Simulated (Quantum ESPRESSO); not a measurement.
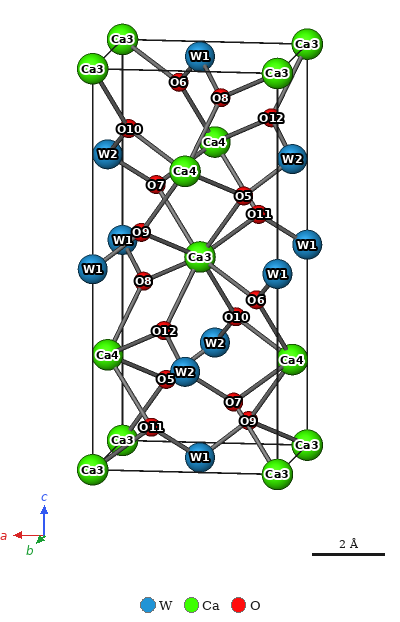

Fig. 1: The structure as given in the input (ball-and-stick view of the cell 2 times as large as that of the calculation, set on its symmetry axes, seen at an oblique angle; atoms are numbered from 1 in the order of the input).

**Band-structure run of CaWO4 (part 1 of 3)**

The run: band-structure run of CaWO4 (I4₁/a, 12 atoms in the cell). Method and program: Kohn-Sham DFT of a periodic cell, PBE, SSSP 1.3 efficiency PBE, no spin polarisation (Quantum ESPRESSO 7.5).

The structure derives from an entry of the Crystallography Open Database.

**Input**
```
&CONTROL
  calculation = 'scf'
  prefix = 'pwscf'
  outdir = './tmp'
  pseudo_dir = './pseudo'
  tprnfor = .true.
  tstress = .true.
  disk_io = 'low'
/
&SYSTEM
  ibrav = 0
  celldm(1) = 8
  nat = 12
  ntyp = 3
  ecutwfc = 55
  ecutrho = 440
  nbnd = 62
  occupations = 'smearing'
  smearing = 'fd'
  degauss = 0.00367493
/
&ELECTRONS
  conv_thr = 2.4d-09
  electron_maxstep = 120
  mixing_beta = 0.5
/
ATOMIC_SPECIES
W    183.8400 W_pbe_v1.2.uspp.F.UPF
Ca    40.0780 Ca_pbe_v1.uspp.F.UPF
O     15.9990 O.pbe-n-kjpaw_psl.0.1.UPF
CELL_PARAMETERS alat
 -0.6194518693287   0.6194518693287   1.3442212463877
  0.6194518693287  -0.6194518693287   1.3442212463877
  0.6194518693287   0.6194518693287  -1.3442212463877
ATOMIC_POSITIONS crystal
W      0.5000000000    0.5000000000    0.0000000000
W      0.2500000000    0.7500000000    0.5000000000
Ca     0.0000000000    0.0000000000    0.0000000000
Ca     0.7500000000    0.2500000000    0.5000000000
O      0.3183800000    0.9050100000    0.8906700000
O      0.1777100000    0.5683800000    0.9133700000
O      0.0143400000    0.4277100000    0.1093300000
O      0.6550100000    0.2643400000    0.0866300000
O      0.4316200000    0.3449900000    0.6093300000
O      0.5722900000    0.6816200000    0.5866300000
O      0.7356600000    0.8222900000    0.3906700000
O      0.0949900000    0.9856600000    0.4133700000
K_POINTS automatic
7 7 7 0 0 0
```

**File bands.in**
```
&CONTROL
  calculation = 'bands'
  prefix = 'pwscf'
  outdir = './tmp'
  pseudo_dir = './pseudo'
  disk_io = 'low'
  verbosity = 'high'
/
&SYSTEM
  ibrav = 0
  celldm(1) = 8
  nat = 12
  ntyp = 3
  ecutwfc = 55
  ecutrho = 440
  nbnd = 62
  occupations = 'smearing'
  smearing = 'fd'
  degauss = 0.00367493
/
&ELECTRONS
  conv_thr = 1d-08
  electron_maxstep = 120
  mixing_beta = 0.5
  diago_full_acc = .true.
  startingwfc = 'random'
/
ATOMIC_SPECIES
W    183.8400 W_pbe_v1.2.uspp.F.UPF
Ca    40.0780 Ca_pbe_v1.uspp.F.UPF
O     15.9990 O.pbe-n-kjpaw_psl.0.1.UPF
CELL_PARAMETERS alat
 -0.6194518693287   0.6194518693287   1.3442212463877
  0.6194518693287  -0.6194518693287   1.3442212463877
  0.6194518693287   0.6194518693287  -1.3442212463877
ATOMIC_POSITIONS crystal
W      0.5000000000    0.5000000000    0.0000000000
W      0.2500000000    0.7500000000    0.5000000000
Ca     0.0000000000    0.0000000000    0.0000000000
Ca     0.7500000000    0.2500000000    0.5000000000
O      0.3183800000    0.9050100000    0.8906700000
O      0.1777100000    0.5683800000    0.9133700000
O      0.0143400000    0.4277100000    0.1093300000
O      0.6550100000    0.2643400000    0.0866300000
O      0.4316200000    0.3449900000    0.6093300000
O      0.5722900000    0.6816200000    0.5866300000
O      0.7356600000    0.8222900000    0.3906700000
O      0.0949900000    0.9856600000    0.4133700000
K_POINTS crystal
60
 0.0000000000  0.0000000000  0.0000000000 1
 0.0000000000  0.0000000000  0.0625000000 1
 0.0000000000  0.0000000000  0.1250000000 1
 0.0000000000  0.0000000000  0.1875000000 1
 0.0000000000  0.0000000000  0.2500000000 1
 0.0000000000  0.0000000000  0.3125000000 1
 0.0000000000  0.0000000000  0.3750000000 1
 0.0000000000  0.0000000000  0.4375000000 1
 0.0000000000  0.0000000000  0.5000000000 1
-0.1061802220  0.1061802220  0.5000000000 1
-0.1554076943  0.1554076943  0.4507725278 1
-0.2046351665  0.2046351665  0.4015450555 1
-0.2538626388  0.2538626388  0.3523175833 1
-0.3030901110  0.3030901110  0.3030901110 1
-0.2652038471  0.2652038471  0.2652038471 1
-0.2273175833  0.2273175833  0.2273175833 1
-0.1894313194  0.1894313194  0.1894313194 1
-0.1515450555  0.1515450555  0.1515450555 1
-0.1136587916  0.1136587916  0.1136587916 1
-0.0757725278  0.0757725278  0.0757725278 1
-0.0378862639  0.0378862639  0.0378862639 1
 0.0000000000  0.0000000000  0.0000000000 1
 0.0833333333  0.0833333333 -0.0833333333 1
 0.1666666667  0.1666666667 -0.1666666667 1
 0.2500000000  0.2500000000 -0.2500000000 1
 0.3333333333  0.3333333333 -0.3333333333 1
 0.4166666667  0.4166666667 -0.4166666667 1
 0.5000000000  0.5000000000 -0.5000000000 1
 0.4606180222  0.5393819778 -0.4606180222 1
 0.4212360444  0.5787639556 -0.4212360444 1
 0.3818540666  0.6181459334 -0.3818540666 1
 0.3424720888  0.6575279112 -0.3424720888 1
 0.3030901110  0.6969098890 -0.3030901110 1
 0.2020600740  0.6312732593 -0.2020600740 1
 0.1010300370  0.5656366297 -0.1010300370 1
 0.0000000000  0.5000000000  0.0000000000 1
 0.0357142857  0.4642857143  0.0357142857 1
 0.0714285714  0.4285714286  0.0714285714 1
 0.1071428571  0.3928571429  0.1071428571 1
 0.1428571429  0.3571428571  0.1428571429 1
 0.1785714286  0.3214285714  0.1785714286 1
 0.2142857143  0.2857142857  0.2142857143 1
 0.2500000000  0.2500000000  0.2500000000 1
 0.3125000000  0.3125000000  0.1609549445 1
 0.3750000000  0.3750000000  0.0719098890 1
 0.4375000000  0.4375000000 -0.0171351665 1
 0.5000000000  0.5000000000 -0.1061802220 1
 0.5000000000  0.5000000000 -0.1499379751 1
 0.5000000000  0.5000000000 -0.1936957282 1
 0.5000000000  0.5000000000 -0.2374534814 1
 0.5000000000  0.5000000000 -0.2812112345 1
 0.5000000000  0.5000000000 -0.3249689876 1
 0.5000000000  0.5000000000 -0.3687267407 1
 0.5000000000  0.5000000000 -0.4124844938 1
 0.5000000000  0.5000000000 -0.4562422469 1
 0.5000000000  0.5000000000 -0.5000000000 1
 0.0000000000  0.0000000000  0.5000000000 1
 0.0833333333  0.0833333333  0.4166666667 1
 0.1666666667  0.1666666667  0.3333333333 1
 0.2500000000  0.2500000000  0.2500000000 1
```

Launched with:
```bash
OMP_NUM_THREADS=1 mpirun -n 2 pw.x -nk 2 -in pw.in > pw.out
OMP_NUM_THREADS=1 mpirun -n 2 pw.x -nk 2 -in bands.in > bands.out
```

**Log**
```
This program is part of the open-source Quantum ESPRESSO suite
     for quantum simulation of materials; please cite
         "P. Giannozzi et al., J. Phys.:Condens. Matter 21 395502 (2009);
         "P. Giannozzi et al., J. Phys.:Condens. Matter 29 465901 (2017);
         "P. Giannozzi et al., J. Chem. Phys. 152 154105 (2020);
          URL
     in publications or presentations arising from this work. More details at

     file O.pbe-n-kjpaw_psl.0.1.UPF: wavefunction(s)  2P renormalized
     Message from routine setup:
     using ibrav=0 with symmetry is DISCOURAGED, use correct ibrav instead

     K-points division:     npool     =       2
     Subspace diagonalization in iterative solution of the eigenvalue problem:
     a serial algorithm will be used

     G-vector sticks info
     --------------------
     sticks:   dense  smooth     PW     G-vecs:    dense   smooth      PW
     Sum        5257    2643    767               164491    58247    9147

     Using Slab Decomposition

     bravais-lattice index     =            0
     lattice parameter (alat)  =       8.0000  a.u.
     unit-cell volume          =    1056.3695 (a.u.)^3
     number of atoms/cell      =           12
     number of atomic types    =            3
     number of electrons       =        96.00
     number of Kohn-Sham states=           62
     kinetic-energy cutoff     =      55.0000  Ry
     charge density cutoff     =     440.0000  Ry
     scf convergence threshold =      2.4E-09
     mixing beta               =       0.5000
     number of iterations used =            8  plain     mixing
     Exchange-correlation= SLA  PW   PBX  PBC
                           (   1   4   3   4   0   0   0)

     celldm(1)=   8.000000  celldm(2)=   0.000000  celldm(3)=   0.000000
     celldm(4)=   0.000000  celldm(5)=   0.000000  celldm(6)=   0.000000

     crystal axes: (cart. coord. in units of alat)
               a(1) = (  -0.619452   0.619452   1.344221 )
               a(2) = (   0.619452  -0.619452   1.344221 )
               a(3) = (   0.619452   0.619452  -1.344221 )

     reciprocal axes: (cart. coord. in units 2 pi/alat)
               b(1) = (  0.000000  0.807165  0.371963 )
               b(2) = (  0.807165  0.000000  0.371963 )
               b(3) = (  0.807165  0.807165  0.000000 )

     PseudoPot. # 1 for W  read from file:
     W_pbe_v1.2.uspp.F.UPF
     Pseudo is Ultrasoft + core correction, Zval = 14.0
     Generated by new atomic code, or converted to UPF format
     Using radial grid of  923 points,  8 beta functions with:
                l(1) =   0
                l(2) =   0
                l(3) =   0
                l(4) =   1
                l(5) =   1
                l(6) =   2
                l(7) =   2
                l(8) =   3
     Q(r) pseudized with  6 coefficients,  rinner =    1.350   1.350   1.350
                                                       1.350   1.350   1.350
                                                       1.350

     PseudoPot. # 2 for Ca read from file:
     Ca_pbe_v1.uspp.F.UPF
     Pseudo is Ultrasoft + core correction, Zval = 10.0
     Generated by new atomic code, or converted to UPF format
     Using radial grid of  845 points,  6 beta functions with:
                l(1) =   0
                l(2) =   0
                l(3) =   1
                l(4) =   1
                l(5) =   2
                l(6) =   2
     Q(r) pseudized with  8 coefficients,  rinner =    1.500   1.500   1.500
                                                       1.500   1.500

     PseudoPot. # 3 for O  read from file:
     O.pbe-n-kjpaw_psl.0.1.UPF
     Pseudo is Projector augmented-wave + core cor, Zval =  6.0
     Generated using "atomic" code by A. Dal Corso  v.5.0.99 svn rev. 10869
     Shape of augmentation charge: BESSEL
     Using radial grid of 1095 points,  4 beta functions with:
                l(1) =   0
                l(2) =   0
                l(3) =   1
                l(4) =   1
     Q(r) pseudized with 0 coefficients

     atomic species   valence    mass     pseudopotential
     W                14.00   183.84000     W ( 1.00)
     Ca               10.00    40.07800     Ca( 1.00)
     O                 6.00    15.99900     O ( 1.00)

      8 Sym. Ops., with inversion, found ( 4 have fractional translation)

   Cartesian axes

     site n.     atom                  positions (alat units)
         1        W      tau(   1) = (   0.0000000   0.0000000   1.3442212  )
         2        W      tau(   2) = (   0.6194519  -0.0000000   0.6721106  )
         3        Ca     tau(   3) = (   0.0000000   0.0000000   0.0000000  )
         4        Ca     tau(   4) = (   0.0000000   0.6194519   0.6721106  )
         5        O      tau(   5) = (   0.9151162   0.1883381   0.4472493  )
         6        O      tau(   6) = (   0.8077900   0.3237875  -0.2248613  )
         7        O      tau(   7) = (   0.3237875  -0.1883381   0.4472493  )
         8        O      tau(   8) = (  -0.1883381   0.2956644   1.1193599  )
         9        O      tau(   9) = (   0.3237875   0.4311137   0.2248613  )
        10        O      tau(  10) = (   0.4311137   0.2956644   0.8969720  )
        11        O      tau(  11) = (   0.2956644   0.1883381   1.5690826  )
        12        O      tau(  12) = (   0.8077900  -0.2956644   0.8969720  )

     number of k points=    52  Fermi-Dirac smearing, width (Ry)=  0.0037
                       cart. coord. in units 2pi/alat
        k(    1) = (   0.0000000   0.0000000   0.0000000), wk =   0.0058309
        k(    2) = (   0.1153093   0.1153093   0.0000000), wk =   0.0233236
        k(    3) = (   0.2306186   0.2306186   0.0000000), wk =   0.0233236
        k(    4) = (   0.3459279   0.3459279   0.0000000), wk =   0.0233236
        k(    5) = (   0.1153093   0.0000000   0.0531375), wk =   0.0466472
        k(    6) = (   0.2306186   0.1153093   0.0531375), wk =   0.0466472
        k(    7) = (   0.3459279   0.2306186   0.0531375), wk =   0.0466472
        k(    8) = (   0.4612373   0.3459279   0.0531375), wk =   0.0466472
        k(    9) = (   0.2306186   0.0000000   0.1062750), wk =   0.0466472
        k(   10) = (   0.3459279   0.1153093   0.1062750), wk =   0.0466472
        k(   11) = (   0.4612373   0.2306186   0.1062750), wk =   0.0466472
        k(   12) = (   0.1153093  -0.1153093   0.1062750), wk =   0.0466472
        k(   13) = (   0.3459279   0.0000000   0.1594125), wk =   0.0466472
        k(   14) = (   0.4612373   0.1153093   0.1594125), wk =   0.0466472
        k(   15) = (   0.5765466   0.2306186   0.1594125), wk =   0.0466472
        k(   16) = (   0.1153093  -0.2306186   0.1594125), wk =   0.0466472
        k(   17) = (   0.2306186   0.2306186   0.1062750), wk =   0.0466472
        k(   18) = (   0.3459279   0.3459279   0.1062750), wk =   0.0466472
        k(   19) = (  -0.0000000  -0.0000000   0.1062750), wk =   0.0116618
        k(   20) = (   0.3459279   0.2306186   0.1594125), wk =   0.0466472
        k(   21) = (   0.4612373   0.3459279   0.1594125), wk =   0.0466472
        k(   22) = (   0.0000000  -0.1153093   0.1594125), wk =   0.0466472
        k(   23) = (  -0.0000000  -0.2306186   0.2125500), wk =   0.0466472
        k(   24) = (   0.1153093  -0.1153093   0.2125500), wk =   0.0466472
        k(   25) = (  -0.0000000   0.4612373  -0.1062750), wk =   0.0466472
        k(   26) = (  -0.6918559  -0.2306186  -0.1062750), wk =   0.0466472
        k(   27) = (  -0.0000000   0.3459279  -0.0531375), wk =   0.0466472
        k(   28) = (   0.1153093   0.4612373  -0.0531375), wk =   0.0466472
        k(   29) = (  -0.5765466  -0.2306186  -0.0531375), wk =   0.0466472
        k(   30) = (  -0.0000000   0.2306186  -0.0000000), wk =   0.0233236
        k(   31) = (   0.1153093   0.3459279  -0.0000000), wk =   0.0233236
        k(   32) = (   0.2306186   0.4612373  -0.0000000), wk =   0.0233236
        k(   33) = (   0.0000000   0.0000000   0.2125500), wk =   0.0116618
        k(   34) = (  -0.0000000  -0.1153093   0.2656876), wk =   0.0466472
        k(   35) = (  -0.0000000   0.5765466  -0.0531375), wk =   0.0466472
        k(   36) = (  -0.6918559  -0.1153093  -0.0531375), wk =   0.0466472
        k(   37) = (  -0.0000000   0.4612373   0.0000000), wk =   0.0233236
        k(   38) = (   0.1153093   0.5765466   0.0000000), wk =   0.0233236
        k(   39) = (  -0.0000000  -0.0000000   0.3188251), wk =   0.0116618
        k(   40) = (  -0.0000000   0.6918559  -0.0000000), wk =   0.0233236
        k(   41) = (   0.1153093   0.2306186  -0.0531375), wk =   0.0466472
        k(   42) = (   0.2306186   0.3459279  -0.0531375), wk =   0.0466472
        k(   43) = (   0.1153093   0.3459279  -0.1062750), wk =   0.0466472
        k(   44) = (   0.2306186   0.4612373  -0.1062750), wk =   0.0466472
        k(   45) = (   0.1153093   0.4612373  -0.1594125), wk =   0.0466472
        k(   46) = (  -0.2306186   0.1153093  -0.1594125), wk =   0.0466472
        k(   47) = (   0.2306186   0.3459279  -0.1594125), wk =   0.0466472
        k(   48) = (  -0.2306186  -0.6918559   0.1062750), wk =   0.0466472
        k(   49) = (   0.4612373   0.1153093   0.0531375), wk =   0.0466472
        k(   50) = (   0.3459279   0.1153093   0.0000000), wk =   0.0233236
        k(   51) = (   0.4612373   0.2306186   0.0000000), wk =   0.0233236
        k(   52) = (   0.5765466   0.1153093   0.0000000), wk =   0.0233236

     Dense  grid:   164491 G-vectors     FFT dimensions: (  96,  96,  90)

     Smooth grid:    58247 G-vectors     FFT dimensions: (  64,  64,  64)

     Check: negative core charge=   -0.000001

     Initial potential from superposition of free atoms

     starting charge      95.7884, renormalised to      96.0000

     negative rho (up, down):  1.256E-01 0.000E+00
     Starting wfcs are   78 randomized atomic wfcs
     Checking if some PAW data can be deallocated...

     Self-consistent Calculation

     iteration #  1     ecut=    55.00 Ry     beta= 0.50
     Davidson diagonalization with overlap
     ethr =  1.00E-02,  avg # of iterations =  2.0

     negative rho (up, down):  1.251E-01 0.000E+00

     total energy              =    -800.71071930 Ry
     estimated scf accuracy    <       4.51091421 Ry

     iteration #  2     ecut=    55.00 Ry     beta= 0.50
     Davidson diagonalization with overlap
     ethr =  4.70E-03,  avg # of iterations =  3.0

     negative rho (up, down):  1.297E-01 0.000E+00

     total energy              =    -801.68676369 Ry
     estimated scf accuracy    <       4.86341430 Ry

     iteration #  3     ecut=    55.00 Ry     beta= 0.50
     Davidson diagonalization with overlap
     ethr =  4.70E-03,  avg # of iterations =  1.8

     negative rho (up, down):  1.295E-01 0.000E+00

     total energy              =    -802.59313403 Ry
     estimated scf accuracy    <       0.09754759 Ry

     iteration #  4     ecut=    55.00 Ry     beta= 0.50
     Davidson diagonalization with overlap
     ethr =  1.02E-04,  avg # of iterations =  4.3

     negative rho (up, down):  1.293E-01 0.000E+00

     total energy              =    -802.61553298 Ry
     estimated scf accuracy    <       0.02014551 Ry

     iteration #  5     ecut=    55.00 Ry     beta= 0.50
     Davidson diagonalization with overlap
     ethr =  2.10E-05,  avg # of iterations =  6.6

     negative rho (up, down):  1.296E-01 0.000E+00

     total energy              =    -802.61860988 Ry
     estimated scf accuracy    <       0.00362553 Ry

     iteration #  6     ecut=    55.00 Ry     beta= 0.50
     Davidson diagonalization with overlap
     c_bands:  1 eigenvalues not converged
     ethr =  3.78E-06,  avg # of iterations =  5.7

     negative rho (up, down):  1.299E-01 0.000E+00

     total energy              =    -802.61898409 Ry
     estimated scf accuracy    <       0.00016726 Ry

     iteration #  7     ecut=    55.00 Ry     beta= 0.50
     Davidson diagonalization with overlap
     ethr =  1.74E-07,  avg # of iterations =  5.1

     negative rho (up, down):  1.299E-01 0.000E+00

     total energy              =    -802.61905978 Ry
     estimated scf accuracy    <       0.00003355 Ry

     iteration #  8     ecut=    55.00 Ry     beta= 0.50
     Davidson diagonalization with overlap
     ethr =  3.50E-08,  avg # of iterations =  1.0

     negative rho (up, down):  1.301E-01 0.000E+00

     total energy              =    -802.61905532 Ry
     estimated scf accuracy    <       0.00001023 Ry

     iteration #  9     ecut=    55.00 Ry     beta= 0.50
     Davidson diagonalization with overlap
     ethr =  1.07E-08,  avg # of iterations =  2.0

     negative rho (up, down):  1.301E-01 0.000E+00

     total energy              =    -802.61905888 Ry
     estimated scf accuracy    <       0.00000209 Ry

     iteration # 10     ecut=    55.00 Ry     beta= 0.50
     Davidson diagonalization with overlap
     ethr =  2.18E-09,  avg # of iterations =  2.0

     negative rho (up, down):  1.301E-01 0.000E+00

     total energy              =    -802.61905888 Ry
     estimated scf accuracy    <       0.00000032 Ry

     iteration # 11     ecut=    55.00 Ry     beta= 0.50
     Davidson diagonalization with overlap
     ethr =  3.35E-10,  avg # of iterations =  2.0

     negative rho (up, down):  1.301E-01 0.000E+00

     End of self-consistent calculation

          k = 0.0000 0.0000 0.0000 (  7293 PWs)   bands (ev):

   -65.9721 -65.9714 -30.5210 -30.5210 -30.5140 -30.5140 -30.5086 -30.4799
   -30.4087 -30.3938 -11.6809 -11.5512 -11.5512 -11.5468 -11.5468 -11.3886
   -10.0117  -8.9782  -8.8605  -8.7415  -8.6602  -8.6602  -8.5581  -8.5581
     2.6238   2.9909   3.0481   3.0481   3.0857   3.3667   3.8268   4.2178
     4.2178   4.3368   4.3386   4.5279   5.5064   5.5064   5.7000   6.1067
     6.1447   6.1447   6.1947   6.1947   6.6359   6.9535   7.2858   7.2858
    11.7338  12.2822  12.5054  12.5538  13.4563  13.7679  13.7679  14.3048
    14.3048  14.3398  14.5018  14.9950  15.1141  15.2039

          k = 0.1153 0.1153 0.0000 (  7249 PWs)   bands (ev):
```

The PBE band structure behind this (12 atoms in its input) needed 16 min (wall time) on 2 MPI ranks of Arm Neoverse V1. The host was shared with other jobs.
